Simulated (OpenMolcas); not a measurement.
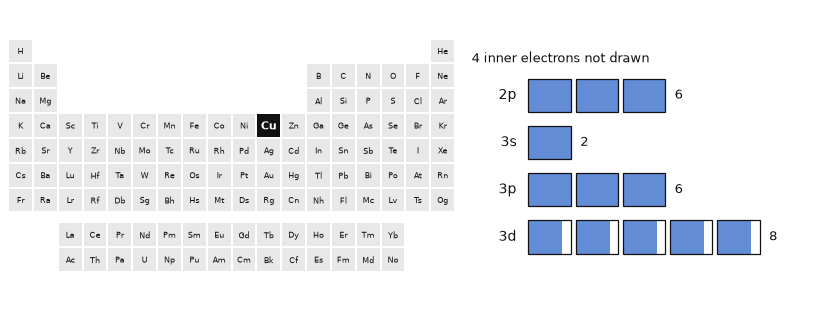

Figure 1. Left, the place of copper in the periodic table; right, the outer shells of the leading configuration of the lowest level: a box for each of the 2l + 1 orbitals, shaded by the share of the shell that is filled, with the electron count at the right.

## Cu³⁺: multiconfigurational calculation

- system: Cu³⁺, among 4 point charges of −1 e at 1.66 Å, square (D4h), whose field is part of the energies.
- method: state-averaged CASSCF, active space 8 electrons in the shell 3d, basis ANO-RCC-VDZP, DKH2 scalar Hamiltonian, spin-orbit coupling by RASSI with atomic mean-field integrals (OpenMolcas)

**Input**
```
&GATEWAY
Coord
1

Cu 0.0 0.0 0.0
Basis=ANO-RCC-VDZP
Group=XYZ
NoMove
AngMom=0.0 0.0 0.0
AMFI
XField
2 Angstrom 0
1.660000 0.000000 0.000000 -1.000000
0.000000 1.660000 0.000000 -1.000000
&SEWARD
&RASSCF
FileOrb=start.orb
Symmetry=1
Spin=3
nActEl=8 0 0
Inactive=3 6
Ras2=5 0
CIRoot=10 10 1
SDav=10
CIMx=300
Iter=120 100
PrWF=0.3
OrbListing=Nothing
MaxOrb=0
>>> COPY $Project.JobIph JOB001
&RASSCF
FileOrb=start.orb
Symmetry=1
Spin=1
nActEl=8 0 0
Inactive=3 6
Ras2=5 0
CIRoot=15 15 1
SDav=15
CIMx=300
Iter=120 100
PrWF=0.3
OrbListing=Nothing
MaxOrb=0
>>> COPY $Project.JobIph JOB002
&RASSI
NrOfJobIphs=2 10 15
1 2 3 4 5 6 7 8 9 10
1 2 3 4 5 6 7 8 9 10 11 12 13 14 15
IphNames
JOB001
JOB002
EJob
SpinOrbit
DIPRint=1.0
SOCoupling=1000.0
Subsets=2
Property=9
'ANGMOM' 1 'ANGMOM' 2 'ANGMOM' 3 'MLTPL  1' 1 'MLTPL  1' 2 'MLTPL  1' 3
'AMFI' 1 'AMFI' 2 'AMFI' 3
SOProperty=3
'ANGMOM' 1 'ANGMOM' 2 'ANGMOM' 3
```

The file start.orb holds starting orbitals from an earlier step. A driver script formed the levels outside the program, from RASSI's spin-orbit matrix and the active-space energies, averaged over the components of each term or state.

Run as:
```bash
OMP_NUM_THREADS=1 MOLCAS_MEM=1689 MOLCAS_PROJECT=a pymolcas a.inp > a.log  # once for each step of the input, in one work folder
```

**Log (extracts)**
```
--- SEWARD ---
Basis set label: CU.ANO-RCC...5S4P2D1F.

      Electronic valence basis set:
      ------------------
      Associated Effective Charge  29.000000 au
      Associated Actual Charge     29.000000 au
      Nuclear Model: Point charge

      Shell  nPrim  nBasis  Cartesian Spherical Contaminant
         s      21       5        X
         p      15       4        X
         d      10       2                 X
         f       6       1                 X
                  Relativistic Douglas-Kroll-Hess integrals:
                    - DKH order of Hamiltonian: 2
                    - DKH order of Properties : 0
                  Atomic mean-field integrals
--- RASSCF ---
Wave function specifications:
      -----------------------------

      Number of closed shell electrons          18
      Number of electrons in active shells       8
      Max number of holes in RAS1 space          0
      Max nr of electrons in RAS3 space          0
      Number of inactive orbitals                9
      Number of active orbitals                  5
      Number of secondary orbitals              20
      Spin quantum number                      1.0
      State symmetry                             1
Orbital specifications:
      -----------------------

      Symmetry species                           1   2
                                                ag  au
      Frozen orbitals                            0   0
      Inactive orbitals                          3   6
      Active orbitals                            5   0
      RAS1 orbitals                              0   0
      RAS2 orbitals                              5   0
      RAS3 orbitals                              0   0
      Secondary orbitals                         7  13
      Deleted orbitals                           0   0
      Number of basis functions                 15  19
      Number of CSFs                            10
      Number of root(s) required                10
      Iter CI   SX   CI       RASSCF       Energy    max ROT     max BLB   max BLB  Level Ln srch  Step   QN
          iter iter root      energy       change     param      element    value   shift minimum  type update
 Nr of preliminary CI iterations:   1
      Total energies have been shifted. Add                -1000.00 au
        1   1    6    0  -654.30116362    0.00E+00  -1.56E-01*   8  15 1  8.11E-01*  0.00   0.00    SX    NO
        2   1    7    0  -654.60632484   -3.05E-01* -8.35E-02    6  12 2  4.89E-01*  0.00   0.00    SX    NO
        3   1    6    0  -654.65216994   -4.58E-02* -6.66E-02    4  10 2 -2.90E-01*  0.00   0.00    SX    NO
        4   1    6    0  -654.67927895   -2.71E-02* -5.29E-02    6  12 2  2.36E-01*  0.00   0.00    SX    NO
        5   1    6    0  -654.69047965   -1.12E-02* -2.15E-02    4  10 2 -1.89E-01*  0.00   0.55    LS   YES
        6   1    5    0  -654.71583034   -2.54E-02* -2.75E-03    8  15 1  1.82E-02*  0.00   1.11    QN   YES
        7   1    4    0  -654.71608800   -2.58E-04* -1.64E-04    6  12 2  1.29E-03*  0.00   0.96    QN   YES
        8   1    4    0  -654.71608858   -5.78E-07* -3.26E-05    6  12 2  1.13E-04*  0.00   1.06    QN   YES
        9   1    3    0  -654.71608859   -7.02E-09  -5.98E-06    8  15 1  1.04E-05   0.00   1.12    QN   YES
      Convergence after  9 iterations
       10   1    3    0  -654.71608859   -1.45E-10  -5.98E-06    4  10 2 -1.76E-06   0.00   1.12    QN   YES
      Natural orbitals and occupation numbers for root  1
      sym 1:   2.000000   1.191864   1.191864   1.808136   1.808136
      Natural orbitals and occupation numbers for root  2
      sym 1:   1.808136   2.000000   1.808136   1.191864   1.191864
      Natural orbitals and occupation numbers for root  3
      sym 1:   2.000000   2.000000   1.000000   2.000000   1.000000
::    RASSCF root number  1 Total energy:  -1654.75768831
::    RASSCF root number  2 Total energy:  -1654.75768831
::    RASSCF root number  3 Total energy:  -1654.75596634
::    RASSCF root number  4 Total energy:  -1654.74479406
::    RASSCF root number  5 Total energy:  -1654.74214999
::    RASSCF root number  6 Total energy:  -1654.74034860
::    RASSCF root number  7 Total energy:  -1654.74034860
::    RASSCF root number  8 Total energy:  -1654.66430675
::    RASSCF root number  9 Total energy:  -1654.62879745
::    RASSCF root number 10 Total energy:  -1654.62879745
--- RASSCF ---
Wave function specifications:
      -----------------------------

      Number of closed shell electrons          18
      Number of electrons in active shells       8
      Max number of holes in RAS1 space          0
      Max nr of electrons in RAS3 space          0
      Number of inactive orbitals                9
      Number of active orbitals                  5
      Number of secondary orbitals              20
      Spin quantum number                      0.0
      State symmetry                             1
Orbital specifications:
      -----------------------

      Symmetry species                           1   2
                                                ag  au
      Frozen orbitals                            0   0
      Inactive orbitals                          3   6
      Active orbitals                            5   0
      RAS1 orbitals                              0   0
      RAS2 orbitals                              5   0
      RAS3 orbitals                              0   0
      Secondary orbitals                         7  13
      Deleted orbitals                           0   0
      Number of basis functions                 15  19
      Number of CSFs                            15
      Number of root(s) required                15
      Iter CI   SX   CI       RASSCF       Energy    max ROT     max BLB   max BLB  Level Ln srch  Step   QN
          iter iter root      energy       change     param      element    value   shift minimum  type update
 Nr of preliminary CI iterations:   1
      Total energies have been shifted. Add                -1000.00 au
        1   1    5    0  -654.61951524    0.00E+00   2.94E-03    5  12 1 -1.11E-02*  0.00   0.00    SX    NO
        2   1    5    0  -654.61959290   -7.77E-05* -1.93E-03    5  11 2 -1.11E-02*  0.00   0.00    SX    NO
        3   1    5    0  -654.61961185   -1.90E-05* -1.73E-03    5  11 2  7.90E-03*  0.00   0.00    SX    NO
        4   1    5    0  -654.61962465   -1.28E-05* -1.47E-03    5  11 2 -6.98E-03*  0.00   0.00    SX    NO
        5   1    5    0  -654.61963408   -9.42E-06* -6.73E-04    5  11 2  5.92E-03*  0.00   0.54    LS   YES
        6   1    3    0  -654.61965927   -2.52E-05* -2.84E-06    5  12 1 -1.84E-05   0.00   1.00    QN   YES
        7   1    3    0  -654.61965927   -4.80E-10  -5.38E-07    5  11 2 -2.60E-06   0.00   1.06    QN   YES
      Convergence after  7 iterations
        8   1    3    0  -654.61965927   -1.05E-11  -5.38E-07    6  10 2 -3.48E-07   0.00   1.06    QN   YES
      Natural orbitals and occupation numbers for root  1
      sym 1:   0.682592   1.874018   1.808298   1.761073   1.874018
      Natural orbitals and occupation numbers for root  2
      sym 1:   2.000000   1.357656   1.642344   1.642344   1.357656
      Natural orbitals and occupation numbers for root  3
      sym 1:   1.357656   1.357656   2.000000   1.642344   1.642344
::    RASSCF root number  1 Total energy:  -1654.68370523
::    RASSCF root number  2 Total energy:  -1654.67021349
::    RASSCF root number  3 Total energy:  -1654.67021349
::    RASSCF root number  4 Total energy:  -1654.66184890
::    RASSCF root number  5 Total energy:  -1654.65654473
::    RASSCF root number  6 Total energy:  -1654.65269379
::    RASSCF root number  7 Total energy:  -1654.65194778
::    RASSCF root number  8 Total energy:  -1654.62463761
::    RASSCF root number  9 Total energy:  -1654.62463761
::    RASSCF root number 10 Total energy:  -1654.60333898
::    RASSCF root number 11 Total energy:  -1654.60071356
::    RASSCF root number 12 Total energy:  -1654.59150622
::    RASSCF root number 13 Total energy:  -1654.59150622
::    RASSCF root number 14 Total energy:  -1654.58830068
::    RASSCF root number 15 Total energy:  -1654.42308082
--- RASSI ---
SPIN-FREE ENERGIES:
  (Shifted by EMIN (a.u.) =      -1654.7576883075)

 SF State       Relative EMIN(au)   Rel lowest level(eV)    D:o, cm**(-1)      L_eff

     1             0.0000000000        0.0000000000              0.0000         3.0
     2             0.0000000000        0.0000000000              0.0000         3.0
     3             0.0017219711        0.0468572196            377.9290         3.0
     4             0.0128942483        0.3508703719           2829.9604         2.8
     5             0.0155383153        0.4228190990           3410.2660         3.0
     6             0.0173397080        0.4718374928           3805.6260         3.0
     7             0.0173397080        0.4718374928           3805.6260         3.0
    11             0.0739830811        2.0131821943          16237.4094         2.4
    12             0.0874748201        2.3803111176          19198.5039         2.1
    13             0.0874748201        2.3803111176          19198.5039         2.1
     8             0.0933815578        2.5410416368          20494.8830         1.3
    14             0.0958394089        2.6079231734          21034.3189         2.2
    15             0.1011435787        2.7522569866          22198.4497         4.0
    16             0.1049945138        2.8570462676          23043.6322         3.8
    17             0.1057405302        2.8773464085          23207.3639         2.1
     9             0.1288908549        3.5072988368          28288.2729         1.1
    10             0.1288908549        3.5072988368          28288.2729         1.1
    18             0.1330506981        3.6204939373          29201.2529         4.0
    19             0.1330506981        3.6204939373          29201.2529         4.0
    20             0.1543493277        4.2000591724          33875.7618         3.9
    21             0.1569747458        4.2715004400          34451.9745         3.9
    22             0.1661820836        4.5220448631          36472.7515         4.0
    23             0.1661820836        4.5220448631          36472.7515         4.0
    24             0.1693876271        4.6092721476          37176.2870         4.0
    25             0.3346074915        9.1051336920          73437.8558         0.1
     Dipole printing threshold changed to   1.00000000E+00
Eigenvalues of complex Hamiltonian:
   -----------------------------------
  (Shifted by EMIN (a.u.) =      -1654.7576883075)

 SO State       Relative EMIN(au)   Rel lowest level(eV)    D:o, cm**(-1)     J-value

     1            -0.0060716645        0.0000000000              0.0000         1.8
     2            -0.0058677942        0.0055475938             44.7444         1.7
     3            -0.0038935146        0.0592704779            478.0486         2.9
     4            -0.0038935146        0.0592704779            478.0486         2.9
     5            -0.0029563608        0.0847717336            683.7301         3.3
     6             0.0037661334        0.2677001185           2159.1471         1.7
     7             0.0037661334        0.2677001185           2159.1471         1.7
     8             0.0043213609        0.2828086285           2281.0054         2.1
     9             0.0082454832        0.3895894372           3142.2507         3.7
    10             0.0085460884        0.3977693214           3208.2259         1.1
    11             0.0091248610        0.4135185265           3335.2518         3.5
    12             0.0091248610        0.4135185265           3335.2518         3.5
    13             0.0101577727        0.4416254866           3561.9498         3.4
    14             0.0152084076        0.5790602611           4670.4360         2.7
    15             0.0152084076        0.5790602611           4670.4360         2.7
    16             0.0172109391        0.6335519203           5109.9408         2.5
    17             0.0187411401        0.6751908113           5445.7812         2.9
    18             0.0220111179        0.7641714385           6163.4583         1.5
    19             0.0223460529        0.7732854863           6236.9681         1.8
    20             0.0223460529        0.7732854863           6236.9681         1.8
    21             0.0223663287        0.7738372193           6241.4181         2.0
    22             0.0741079866        2.1817994555          17597.3994         2.0
    23             0.0848569244        2.4742929537          19956.5185         1.9
    24             0.0848569244        2.4742929537          19956.5185         1.9
    25             0.0936449890        2.7134283748          21885.2758         1.9
    26             0.0952887738        2.7581580374          22246.0448         1.3
    27             0.0962438407        2.7841467330          22455.6578         1.7
    28             0.0962438407        2.7841467330          22455.6578         1.7
    29             0.1013210121        2.9223036036          23569.9681         1.6
    30             0.1043979326        3.0060308754          24245.2741         1.1
    31             0.1053381545        3.0316156162          24451.6290         1.6
    32             0.1276638996        3.6391300918          29351.5636         1.1
    33             0.1284167842        3.6596171250          29516.8027         1.1
    34             0.1292192009        3.6814519959          29692.9128         1.3
    35             0.1292192009        3.6814519959          29692.9128         1.3
    36             0.1310510216        3.7312983755          30094.9510         1.1
    37             0.1310560013        3.7314338796          30096.0439         1.0
    38             0.1332567537        3.7913194024          30579.0532         2.8
    39             0.1332567537        3.7913194024          30579.0532         2.8
    40             0.1546434520        4.3732811130          35272.8910         3.4
    41             0.1571811886        4.4423364433          35829.8598         3.5
Weights of the five most important spin-orbit-free states for each spin-orbit state.

 SO State  Total energy (au)           Spin-free states, spin, and weights
 -------------------------------------------------------------------------------------------------------
    1        -0.006072       1 1.0  0.4896    2 1.0  0.4896    4 1.0  0.0102    6 1.0  0.0045    7 1.0  0.0045
    2        -0.005868       2 1.0  0.4913    1 1.0  0.4913    6 1.0  0.0079    7 1.0  0.0079   15 0.0  0.0015
    3        -0.003894       3 1.0  0.4234    2 1.0  0.3329    1 1.0  0.1969    5 1.0  0.0340    4 1.0  0.0093
    4        -0.003894       3 1.0  0.4234    1 1.0  0.3329    2 1.0  0.1969    5 1.0  0.0340    4 1.0  0.0093
    5        -0.002956       3 1.0  0.6228    2 1.0  0.1646    1 1.0  0.1646    7 1.0  0.0237    6 1.0  0.0237
    6         0.003766       3 1.0  0.5021    2 1.0  0.2531    1 1.0  0.1879    5 1.0  0.0370    4 1.0  0.0185
    7         0.003766       3 1.0  0.5021    1 1.0  0.2531    2 1.0  0.1879    5 1.0  0.0370    4 1.0  0.0185
    8         0.004321       1 1.0  0.4717    2 1.0  0.4717    7 1.0  0.0270    6 1.0  0.0270   14 0.0  0.0025
    9         0.008245       4 1.0  0.6988    6 1.0  0.1483    7 1.0  0.1483   11 0.0  0.0029    1 1.0  0.0005
   10         0.008546       3 1.0  0.3562    2 1.0  0.3180    1 1.0  0.3180   17 0.0  0.0037    6 1.0  0.0020
   11         0.009125       4 1.0  0.4827    7 1.0  0.1985    6 1.0  0.1697    5 1.0  0.1183    3 1.0  0.0104
   12         0.009125       4 1.0  0.4827    6 1.0  0.1985    7 1.0  0.1697    5 1.0  0.1183    3 1.0  0.0104
```

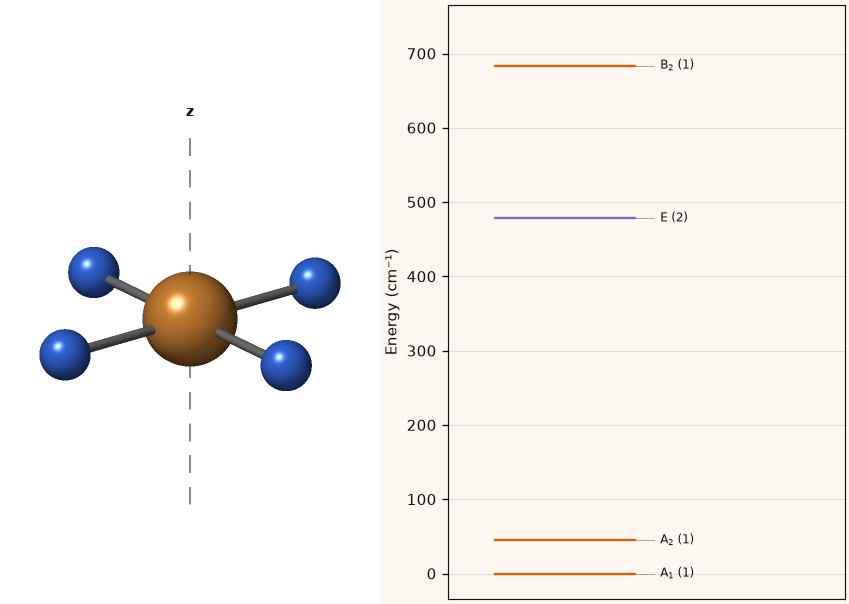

Figure 2. Cu³⁺ (3d⁸) among 4 point charges of −1 e at 1.66 Å, arranged as: square (D4h), with its levels. Labels give the representation in O, Td, D4 or D3 as the site allows (double group for half-integer spin) where it could be assigned and, in brackets, the degeneracy; spin-free states, where drawn, share the zero of the spin-orbit levels. The ground level is A₁, non-degenerate, 100 % from states of spin multiplicity 3. The next level lies at 45 cm⁻¹ (A₂).

**Summary**

```tsv
quantity	value
outcome	converged
energy of the lowest spin-free term	−1654.75769 hartree
energy of the lowest spin-orbit level	−1654.76376 hartree
largest spread among components of a term	0.0 cm⁻¹
hardware	1 thread of Arm Neoverse V1, 112 GiB of memory available, shared host
wall time	5 s
```

**Remarks**

Without dynamic correlation the splittings between terms come out too large, often by 20 to 50 %. Limits: point charges lack covalency, field too small at true ligand charges.
